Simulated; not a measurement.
# HO− with CH₃Cl: structure and interaction energy

How do HO− and CH₃Cl sit together, how strongly do they interact, and which methods get it right?

Computed with an electronic-structure code, Gaussian basis. Level: PBE0-D4 structure, single points in def2-TZVPPD.

Levels: PBE-D4, revPBE-D4, BLYP-D4, r2SCAN-D4, B97M-V, PBE0-D4, B3LYP-D4, HSE06-D4, wB97X-V, wB97M-V, B2PLYP, Hartree-Fock, MP2, CCSD, CCSD(T). The reference is CCSD(T) extrapolated to the basis limit.

Cores are frozen in the correlated methods. B3LYP uses VWN-RPA correlation. B2PLYP carries no dispersion term here.

176 further runs of the same task are left out: 176 set aside as unsound or not needed.

**1. Where the work starts**

The pair, from a GFN2-xTB docking trial: 7 atoms, charge -1, spin multiplicity 1.

Atoms are counted from 1 here; the program's logs count them from 0.

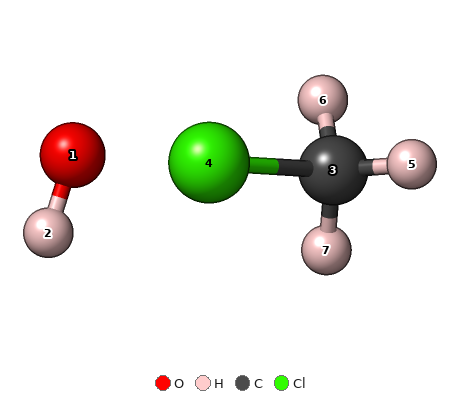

The starting geometry (oxygen red, hydrogen pink, carbon dark grey, chlorine green); atoms are numbered from 1 in the order of the file.

Coordinates:

```xyz
7

O     0.3543    0.2775   -2.7519
H    -0.3571   -0.2956   -3.0611
C    -0.0184   -0.0115    1.3619
Cl    0.1614    0.1341   -0.6028
H    -0.4717    0.9036    1.7144
H     0.9754   -0.1407    1.7677
H    -0.6438   -0.8675    1.5718
```

Atoms 1 to 2 are fragment A (HO−), the rest fragment B (CH₃Cl).

**2. A first relaxation in a small basis**

pre/in.yaml reads:

```yaml
crystal:
  periodic: [false, false, false]
  atoms:
    - {symbol: O, position_ang: [0.354300, 0.277500, -2.751900]}
    - {symbol: H, position_ang: [-0.357100, -0.295600, -3.061100]}
    - {symbol: C, position_ang: [-0.018400, -0.011500, 1.361900]}
    - {symbol: Cl, position_ang: [0.161400, 0.134100, -0.602800]}
    - {symbol: H, position_ang: [-0.471700, 0.903600, 1.714400]}
    - {symbol: H, position_ang: [0.975400, -0.140700, 1.767700]}
    - {symbol: H, position_ang: [-0.643800, -0.867500, 1.571800]}
basis:
  gaussian: {orbitals: def2-SVPD}
total_charge: -1
hamiltonian: {xc: pbe, dispersion: d4}
relax: {f_tol: 0.03, max_steps: 250}
```

On the command line:

```sh
> dft run in.yaml --threads 2 --pin off --events-out ev --progress --plain --max-ram 5222MiB
```

The log of the run, shortened:

```text
Functional definition: PBE
  name "PBE"
  cite "Perdew, Burke & Ernzerhof, Phys. Rev. Lett. 77, 3865 (1996) doi:10.1103/PhysRevLett.77.3865"
  parent pbe
[...]
886 factors; their error is unknown
[...]
mean field -15656.65526223 eV, -575.3714684250 hartree, gradient 5.5e-5 eV, S^2 0.000000; 0 other end points of the search recorded, 0 dependent functions left out
[...]
reference -15656.65530610 eV, -575.3714700371 hartree; 18, 18 occupied and 84, 84 virtual orbitals, 886 factors
relax step   1: F+E_penalty+E_count = -15656.75238605 eV  Δ(F+E_penalty+E_count) = +0.000e0 eV  max|allowed force component| = 1.067e0 eV/Å  Δτ_max = 0.0000 Å  (29 SCF iters, accepted)
[...]
Total energy: -15656.92268035 eV, -575.3812958595 hartree
Atom 0 at     0.382077     0.297942    -2.950542 Å, force    -0.000142    -0.000295     0.005824 eV/Å
Atom 1 at    -0.367804    -0.297930    -3.135882 Å, force    -0.001627    -0.001045    -0.001985 eV/Å
Atom 2 at    -0.017727    -0.011269     1.378574 Å, force    -0.004144     0.004565    -0.014251 eV/Å
Atom 3 at     0.148909     0.116193    -0.507259 Å, force    -0.000711    -0.000945     0.003851 eV/Å
Atom 4 at    -0.480381     0.917554     1.764591 Å, force    -0.002531    -0.004466     0.001848 eV/Å
Atom 5 at     0.988678    -0.140699     1.820338 Å, force     0.007076    -0.003356     0.007404 eV/Å
Atom 6 at    -0.653653    -0.881891     1.630179 Å, force     0.002079     0.005541    -0.002691 eV/Å
Dipole moment:    -0.314740    -0.247417     1.550511 e Å
```

It took 7.5 s on 2 threads of Intel Xeon Platinum 8223CL at 3.00GHz, shared host.

Relaxation path:

```
step  energy from step 1 (eV)  largest force component (eV/Å)
   1                   0.0000                          1.0668
   2                  -0.1085                          0.7848
   3                  -0.1546                          0.4281
   4                  -0.1673                          0.2287
   5                  -0.1665                          0.1286
   6                  -0.1702                          0.0143
```

Close pairs (by a distance rule), those that changed most:

```
  bond  before (Å)  after (Å)  change (Å)
C3–Cl4       1.978      1.897      -0.081
 C3–H5       1.080      1.107      +0.027
 C3–H7       1.081      1.107      +0.026
 C3–H6       1.081      1.107      +0.025
 O1–H2       0.964      0.976      +0.011
```

**3. Relaxation at PBE0-D4**

relax/in.yaml reads:

```yaml
crystal:
  periodic: [false, false, false]
  atoms:
    - {symbol: O, position_ang: [0.382077, 0.297942, -2.950542]}
    - {symbol: H, position_ang: [-0.367804, -0.297930, -3.135882]}
    - {symbol: C, position_ang: [-0.017727, -0.011269, 1.378574]}
    - {symbol: Cl, position_ang: [0.148909, 0.116193, -0.507259]}
    - {symbol: H, position_ang: [-0.480381, 0.917554, 1.764591]}
    - {symbol: H, position_ang: [0.988678, -0.140699, 1.820338]}
    - {symbol: H, position_ang: [-0.653653, -0.881891, 1.630179]}
basis:
  gaussian: {orbitals: def2-TZVPD}
total_charge: -1
hamiltonian: {xc: pbe0, dispersion: d4}
relax: {f_tol: 0.005, max_steps: 200}
```

On the command line:

```sh
> dft run in.yaml --threads 2 --pin off --events-out ev --progress --plain --max-ram 5222MiB
```

The log of the run, shortened:

```text
Functional definition: PBE0
  name "PBE0"
  cite "Adamo & Barone, J. Chem. Phys. 110, 6158 (1999) doi:10.1063/1.478522"
[... 2 set-up lines as earlier in the session ...]
[...]
870 factors; their error is unknown
[...]
mean field -15665.20163016 eV, -575.6855416535 hartree, gradient 3.2e-5 eV, S^2 0.000000; 0 other end points of the search recorded, 0 dependent functions left out
[...]
Atom 3 at     0.128924     0.100981    -0.441756 Å, force     0.000707     0.000604     0.000039 eV/Å
Atom 4 at    -0.467624     0.904631     1.752396 Å, force    -0.000996     0.000800    -0.000190 eV/Å
Atom 5 at     0.976242    -0.134803     1.802652 Å, force     0.002095    -0.000539     0.000020 eV/Å
Atom 6 at    -0.638556    -0.862975     1.631554 Å, force     0.000784     0.001581    -0.000170 eV/Å
Dipole moment:    -0.335292    -0.263754     1.817249 e Å
```

It took 18 s on 2 threads of Intel Xeon Platinum 8223CL at 3.00GHz, shared host.

Along the way:

```
step  energy from step 1 (eV)  largest force component (eV/Å)
   1                   0.0000                          0.9448
   2                  -0.0442                          0.5857
   3                  -0.0581                          0.2567
   4                  -0.0585                          0.0889
   5                  -0.0626                          0.0814
   6                  -0.0635                          0.0287
   7                  -0.0636                          0.0026
```

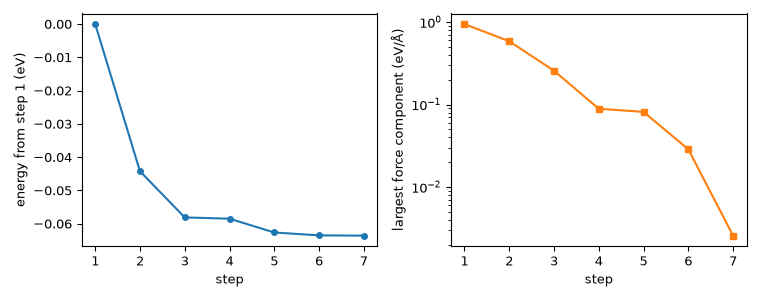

Energy and force, step by step.

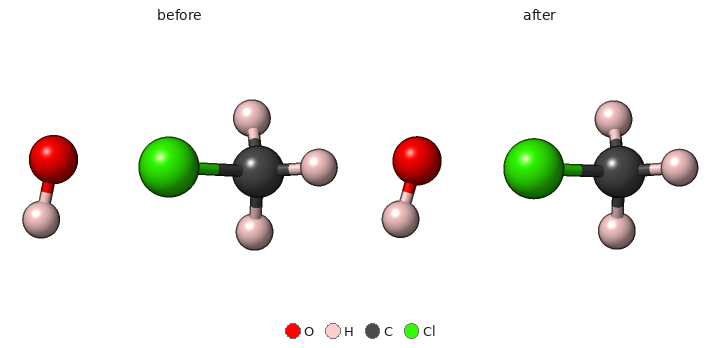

Before and after, at one scale.

Close pairs (by a distance rule), those that changed most:

```
  bond  before (Å)  after (Å)  change (Å)
C3–Cl4       1.897      1.811      -0.086
 C3–H7       1.107      1.092      -0.015
 C3–H5       1.107      1.092      -0.015
 C3–H6       1.107      1.092      -0.015
 O1–H2       0.976      0.963      -0.013
```

The shortest distance between the fragments is O1–Cl4, 2.49 Å.

Counterpoise needs three runs a level at this geometry: the pair (ab), and each fragment in the basis of the whole pair, with ghost atoms in place of the other (a, b).

**4. PBE-D4/def2-TZVPPD**

ab/in.yaml reads:

```yaml
crystal:
  periodic: [false, false, false]
  atoms:
    - {symbol: O, position_ang: [0.368653, 0.287761, -2.914965]}
    - {symbol: H, position_ang: [-0.353086, -0.287036, -3.190529]}
    - {symbol: C, position_ang: [-0.014454, -0.008659, 1.360648]}
    - {symbol: Cl, position_ang: [0.128924, 0.100981, -0.441756]}
    - {symbol: H, position_ang: [-0.467624, 0.904631, 1.752396]}
    - {symbol: H, position_ang: [0.976242, -0.134803, 1.802652]}
    - {symbol: H, position_ang: [-0.638556, -0.862975, 1.631554]}
basis:
  gaussian: {orbitals: "def2-TZVPPD.json"}
total_charge: -1
hamiltonian: {xc: pbe, dispersion: d4}
```

a/in.yaml reads:

```yaml
crystal:
  periodic: [false, false, false]
  atoms:
    - {symbol: O, position_ang: [0.368653, 0.287761, -2.914965]}
    - {symbol: H, position_ang: [-0.353086, -0.287036, -3.190529]}
basis:
  gaussian:
    orbitals: "def2-TZVPPD.json"
    ghost_atoms:
      - {symbol: C, position_ang: [-0.014454, -0.008659, 1.360648]}
      - {symbol: Cl, position_ang: [0.128924, 0.100981, -0.441756]}
      - {symbol: H, position_ang: [-0.467624, 0.904631, 1.752396]}
      - {symbol: H, position_ang: [0.976242, -0.134803, 1.802652]}
      - {symbol: H, position_ang: [-0.638556, -0.862975, 1.631554]}
total_charge: -1
hamiltonian: {xc: pbe, dispersion: d4}
```

b/in.yaml reads:

```yaml
crystal:
  periodic: [false, false, false]
  atoms:
    - {symbol: C, position_ang: [-0.014454, -0.008659, 1.360648]}
    - {symbol: Cl, position_ang: [0.128924, 0.100981, -0.441756]}
    - {symbol: H, position_ang: [-0.467624, 0.904631, 1.752396]}
    - {symbol: H, position_ang: [0.976242, -0.134803, 1.802652]}
    - {symbol: H, position_ang: [-0.638556, -0.862975, 1.631554]}
basis:
  gaussian:
    orbitals: "def2-TZVPPD.json"
    ghost_atoms:
      - {symbol: O, position_ang: [0.368653, 0.287761, -2.914965]}
      - {symbol: H, position_ang: [-0.353086, -0.287036, -3.190529]}
hamiltonian: {xc: pbe, dispersion: d4}
```

The basis file named in the input lies beside it (Basis Set Exchange, JSON).

One command serves all of them, each in its own folder.

On the command line:

```sh
> dft run in.yaml --threads 2 --pin off --events-out ev --progress --plain --max-ram 5222MiB
```

Log of ab, shortened:

```text
[... 4 set-up lines as earlier in the session ...]
[...]
918 factors; their error is unknown
[...]
mean field -15664.51194337 eV, -575.6601961312 hartree, gradient 6.4e-5 eV, S^2 0.000000; 0 other end points of the search recorded, 0 dependent functions left out
reference -15664.51199779 eV, -575.6601981314 hartree; 18, 18 occupied and 178, 178 virtual orbitals, 918 factors
Total energy: -15664.60658645 eV, -575.6636742004 hartree
```

a printed, shortened:

```text
[... 4 set-up lines as earlier in the session ...]
[...]
878 factors; their error is unknown
[...]
mean field -2061.49576947 eV, -75.7585721961 hartree, gradient 1.7e-5 eV, S^2 0.000000; 0 other end points of the search recorded, 0 dependent functions left out
reference -2061.49583077 eV, -75.7585744487 hartree; 5, 5 occupied and 191, 191 virtual orbitals, 878 factors
Total energy: -2061.50043119 eV, -75.7587435109 hartree
```

Log of b, shortened:

```text
[... 4 set-up lines as earlier in the session ...]
[...]
909 factors; their error is unknown
[...]
mean field -13602.75401591 eV, -499.8919898070 hartree, gradient 8.8e-6 eV, S^2 0.000000; 0 other end points of the search recorded, 0 dependent functions left out
reference -13602.75407207 eV, -499.8919918707 hartree; 13, 13 occupied and 183, 183 virtual orbitals, 909 factors
Total energy: -13602.80421271 eV, -499.8938345051 hartree
```

Times: 1.6 s (ab), 1.6 s (a), 1.4 s (b) on 2 threads of Intel Xeon Platinum 8223CL at 3.00GHz, shared host.

Interaction energy, ab − a − b: -302 meV.

**5. r2SCAN-D4/def2-TZVPPD**

The same edit goes into each in.yaml of step 4 (ab, a, b):

```diff
-hamiltonian: {xc: pbe, dispersion: d4}
+hamiltonian: {xc: r2scan, dispersion: d4}
```

The same command starts each run, in its folder.

On the command line:

```sh
> dft run in.yaml --threads 2 --pin off --events-out ev --progress --plain --max-ram 5222MiB
```

ab printed, shortened:

```text
Functional definition: r2SCAN
  name "r2SCAN"
  cite "Furness, Kaplan, Ning, Perdew & Sun, J. Phys. Chem. Lett. 11, 8208 (2020) doi:10.1021/acs.jpclett.0c02405"
  cite "Furness, Kaplan, Ning, Perdew & Sun, J. Phys. Chem. Lett. 11, 9248 (2020) doi:10.1021/acs.jpclett.0c03077"
  parent r2scan
[...]
918 factors; their error is unknown
[...]
mean field -15670.55164508 eV, -575.8821510751 hartree, gradient 2.4e-5 eV, S^2 0.000000; 0 other end points of the search recorded, 0 dependent functions left out
reference -15670.55166389 eV, -575.8821517665 hartree; 18, 18 occupied and 178, 178 virtual orbitals, 918 factors
Total energy: -15670.57517241 eV, -575.8830156889 hartree
```

Output in a, shortened:

```text
[... 5 set-up lines as earlier in the session ...]
[...]
878 factors; their error is unknown
[...]
mean field -2062.42904454 eV, -75.7928694223 hartree, gradient 7.8e-6 eV, S^2 0.000000; 0 other end points of the search recorded, 0 dependent functions left out
reference -2062.42906824 eV, -75.7928702931 hartree; 5, 5 occupied and 191, 191 virtual orbitals, 878 factors
Total energy: -2062.43016458 eV, -75.7929105829 hartree
```

Log of b, shortened:

```text
[... 5 set-up lines as earlier in the session ...]
[...]
909 factors; their error is unknown
[...]
mean field -13607.87495855 eV, -500.0801809779 hartree, gradient 3.2e-5 eV, S^2 0.000000; 0 other end points of the search recorded, 0 dependent functions left out
reference -13607.87497809 eV, -500.0801816959 hartree; 13, 13 occupied and 183, 183 virtual orbitals, 909 factors
Total energy: -13607.88626516 eV, -500.0805964881 hartree
```

They took 2.8 s (ab), 2.3 s (a), 2.5 s (b) on 2 threads of Intel Xeon Platinum 8223CL at 3.00GHz, shared host.

Interaction energy, ab − a − b: -259 meV.

**6. PBE0-D4/def2-TZVPPD**

ab/in.yaml: that of step 5 with these lines changed.

```diff
@@ -13,2 +13,3 @@
 total_charge: -1
-hamiltonian: {xc: r2scan, dispersion: d4}
+hamiltonian: {xc: pbe0, dispersion: d4}
+output: {orbitals: {seedname: orbitals}}
```

a/in.yaml: that of step 5 with these lines changed.

```diff
@@ -15,2 +15,2 @@
 total_charge: -1
-hamiltonian: {xc: r2scan, dispersion: d4}
+hamiltonian: {xc: pbe0, dispersion: d4}
```

b/in.yaml: that of step 5 with these lines changed.

```diff
@@ -14,2 +14,2 @@
       - {symbol: H, position_ang: [-0.353086, -0.287036, -3.190529]}
-hamiltonian: {xc: r2scan, dispersion: d4}
+hamiltonian: {xc: pbe0, dispersion: d4}
```

One command serves all of them, each in its own folder.

On the command line:

```sh
> dft run in.yaml --threads 2 --pin off --events-out ev --progress --plain --max-ram 5222MiB
```

ab printed, shortened:

```text
[... 5 set-up lines as earlier in the session ...]
[...]
928 factors; their error is unknown
[...]
mean field -15665.32656841 eV, -575.6901330494 hartree, gradient 3.2e-5 eV, S^2 0.000000; 0 other end points of the search recorded, 0 dependent functions left out
reference -15665.32660919 eV, -575.6901345481 hartree; 18, 18 occupied and 178, 178 virtual orbitals, 928 factors
Total energy: -15665.40512336 eV, -575.6930198905 hartree
```

a printed, shortened:

```text
[... 5 set-up lines as earlier in the session ...]
[...]
878 factors; their error is unknown
[...]
mean field -2061.21246920 eV, -75.7481611031 hartree, gradient 8.4e-5 eV, S^2 0.000000; 0 other end points of the search recorded, 0 dependent functions left out
reference -2061.21251663 eV, -75.7481628461 hartree; 5, 5 occupied and 191, 191 virtual orbitals, 878 factors
Total energy: -2061.21620024 eV, -75.7482982163 hartree
```

b printed, shortened:

```text
[... 5 set-up lines as earlier in the session ...]
[...]
919 factors; their error is unknown
[...]
mean field -13603.95722363 eV, -499.9362068750 hartree, gradient 4.7e-5 eV, S^2 0.000000; 0 other end points of the search recorded, 0 dependent functions left out
reference -13603.95726385 eV, -499.9362083531 hartree; 13, 13 occupied and 183, 183 virtual orbitals, 919 factors
Total energy: -13603.99823465 eV, -499.9377140020 hartree
```

Times: 2.1 s (ab), 1.8 s (a), 2 s (b) on 2 threads of Intel Xeon Platinum 8223CL at 3.00GHz, shared host.

E(ab) − E(a) − E(b) = -191 meV.

Fields of ab:

Orbitals, density, ELF and potential are computed afterwards from the orbital file.

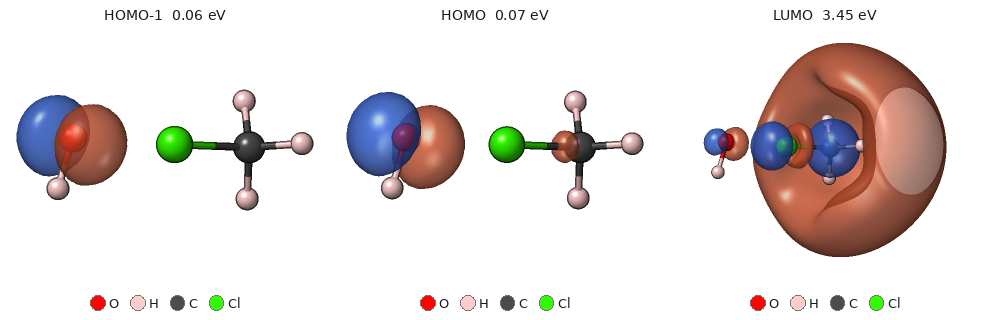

PBE0-D4/def2-TZVPPD orbitals near the gap, drawn at the value that encloses 70 % of each; the two colours are the two signs. The LUMO is diffuse and is cut off by the edge of the grid.

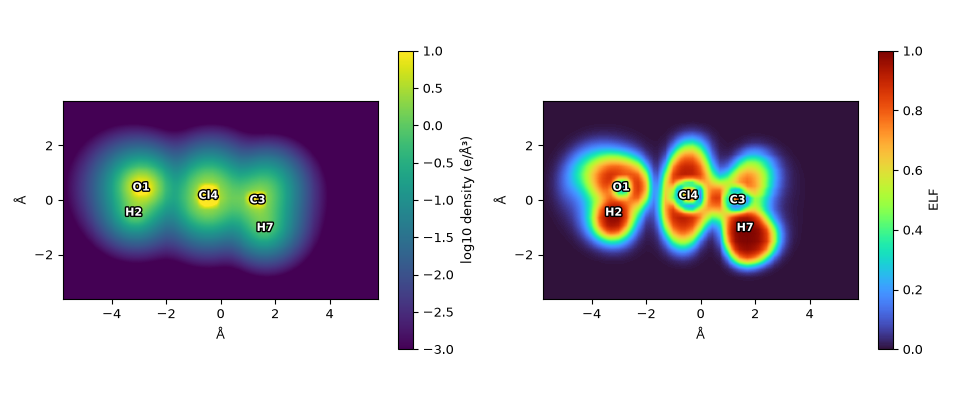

Density (left) and ELF (right) in a plane through or near 5 of the atoms.

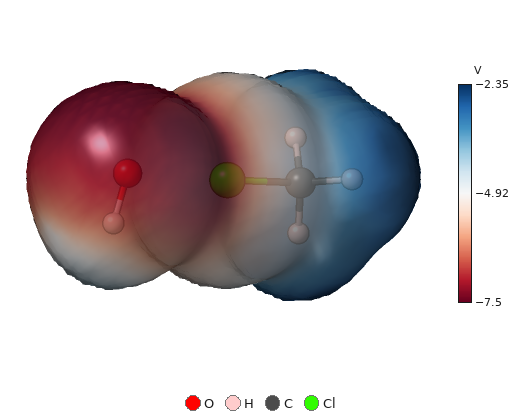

Electrostatic potential on the surface of density 0.002 e/bohr³; red is low, blue high. It runs from -7.50 V near O1 to -2.35 V near H7.

**7. B3LYP-D4/def2-TZVPPD**

ab/in.yaml: that of step 6 with these lines changed.

```diff
@@ -13,3 +13,2 @@
 total_charge: -1
-hamiltonian: {xc: pbe0, dispersion: d4}
-output: {orbitals: {seedname: orbitals}}
+hamiltonian: {xc: {name: B3LYP}, dispersion: d4}
```

a/in.yaml: that of step 6 with these lines changed.

```diff
@@ -15,2 +15,2 @@
 total_charge: -1
-hamiltonian: {xc: pbe0, dispersion: d4}
+hamiltonian: {xc: {name: B3LYP}, dispersion: d4}
```

b/in.yaml: that of step 6 with these lines changed.

```diff
@@ -14,2 +14,2 @@
       - {symbol: H, position_ang: [-0.353086, -0.287036, -3.190529]}
-hamiltonian: {xc: pbe0, dispersion: d4}
+hamiltonian: {xc: {name: B3LYP}, dispersion: d4}
```

The same command starts each run, in its folder.

On the command line:

```sh
> dft run in.yaml --threads 2 --pin off --events-out ev --progress --plain --max-ram 5222MiB
```

Log of ab, shortened:

```text
Functional definition: B3LYP
  name "B3LYP"
  cite "Stephens, Devlin, Chabalowski & Frisch, J. Phys. Chem. 98, 11623 (1994) doi:10.1021/j100096a001"
  cite "Becke, Phys. Rev. A 38, 3098 (1988) doi:10.1103/PhysRevA.38.3098"
  cite "Lee, Yang & Parr, Phys. Rev. B 37, 785 (1988) doi:10.1103/PhysRevB.37.785"
  cite "Vosko, Wilk & Nusair, Can. J. Phys. 58, 1200 (1980) doi:10.1139/p80-159"
[...]
928 factors; their error is unknown
[...]
mean field -15673.84632538 eV, -576.0032283432 hartree, gradient 4.1e-5 eV, S^2 0.000000; 0 other end points of the search recorded, 0 dependent functions left out
reference -15673.84659906 eV, -576.0032384006 hartree; 18, 18 occupied and 178, 178 virtual orbitals, 928 factors
Total energy: -15673.99869952 eV, -576.0088279896 hartree
```

a printed, shortened:

```text
[... 6 set-up lines as earlier in the session ...]
[...]
878 factors; their error is unknown
[...]
mean field -2063.70861911 eV, -75.8398929204 hartree, gradient 7.2e-5 eV, S^2 0.000000; 0 other end points of the search recorded, 0 dependent functions left out
reference -2063.70888654 eV, -75.8399027483 hartree; 5, 5 occupied and 191, 191 virtual orbitals, 878 factors
Total energy: -2063.71618789 eV, -75.8401710677 hartree
```

Output in b, shortened:

```text
[... 6 set-up lines as earlier in the session ...]
[...]
919 factors; their error is unknown
[...]
mean field -13610.03498703 eV, -500.1595605604 hartree, gradient 5.1e-5 eV, S^2 0.000000; 0 other end points of the search recorded, 0 dependent functions left out
reference -13610.03523655 eV, -500.1595697301 hartree; 13, 13 occupied and 183, 183 virtual orbitals, 919 factors
Total energy: -13610.11680431 eV, -500.1625672899 hartree
```

They took 2.5 s (ab), 2 s (a), 2.2 s (b) on 2 threads of Intel Xeon Platinum 8223CL at 3.00GHz, shared host.

E(ab) − E(a) − E(b) = -166 meV.

**8. wB97X-V/def2-TZVPPD**

Each input of step 7 (ab, a, b) changes in the same lines:

```diff
-hamiltonian: {xc: {name: B3LYP}, dispersion: d4}
+hamiltonian: {xc: {name: wB97X-V}}
```

The same command starts each run, in its folder.

On the command line:

```sh
> dft run in.yaml --threads 2 --pin off --events-out ev --progress --plain --max-ram 5222MiB
```

ab printed, shortened:

```text
Functional definition: wB97X-V
  name "wB97X-V"
  cite "Mardirossian & Head-Gordon, Phys. Chem. Chem. Phys. 16, 9904 (2014) doi:10.1039/C3CP54374A"
  cite "Becke, J. Chem. Phys. 107, 8554 (1997) doi:10.1063/1.475007"
  cite "Vydrov & Van Voorhis, J. Chem. Phys. 133, 244103 (2010) doi:10.1063/1.3521275"
[...]
      + integral(e_c_pw_opposite_spin*poly(b97_u_opposite, cos0, cos1)) + vv10(b, c)
921 factors; their error is unknown
257 factors; integrals over basis functions are off by at most 3.7e-5 eV
[...]
mean field -15670.02834178 eV, -575.8629200339 hartree, gradient 4.0e-5 eV, S^2 0.000000; 0 other end points of the search recorded, 0 dependent functions left out
reference -15670.02833920 eV, -575.8629199389 hartree; 18, 18 occupied and 178, 178 virtual orbitals, 921 factors
Total energy: -15670.02833920 eV, -575.8629199389 hartree
```

Output in a, shortened:

```text
[... 5 set-up lines as earlier in the session ...]
[...]
      + integral(e_c_pw_opposite_spin*poly(b97_u_opposite, cos0, cos1)) + vv10(b, c)
878 factors; their error is unknown
253 factors; integrals over basis functions are off by at most 3.7e-5 eV
[...]
mean field -2062.70937369 eV, -75.8031713284 hartree, gradient 4.6e-5 eV, S^2 0.000000; 0 other end points of the search recorded, 0 dependent functions left out
reference -2062.70937115 eV, -75.8031712351 hartree; 5, 5 occupied and 191, 191 virtual orbitals, 878 factors
Total energy: -2062.70937115 eV, -75.8031712351 hartree
```

Log of b, shortened:

```text
[... 5 set-up lines as earlier in the session ...]
[...]
      + integral(e_c_pw_opposite_spin*poly(b97_u_opposite, cos0, cos1)) + vv10(b, c)
912 factors; their error is unknown
258 factors; integrals over basis functions are off by at most 3.0e-5 eV
[...]
mean field -13607.26760042 eV, -500.0578609780 hartree, gradient 1.2e-5 eV, S^2 0.000000; 0 other end points of the search recorded, 0 dependent functions left out
reference -13607.26759783 eV, -500.0578608829 hartree; 13, 13 occupied and 183, 183 virtual orbitals, 912 factors
Total energy: -13607.26759783 eV, -500.0578608829 hartree
```

They took 5.5 s (ab), 4.7 s (a), 4.7 s (b) on 2 threads of Intel Xeon Platinum 8223CL at 3.00GHz, shared host; peak memory 0.46 GiB.

E(ab) − E(a) − E(b) = -51 meV.

[end of part 1 of 4]
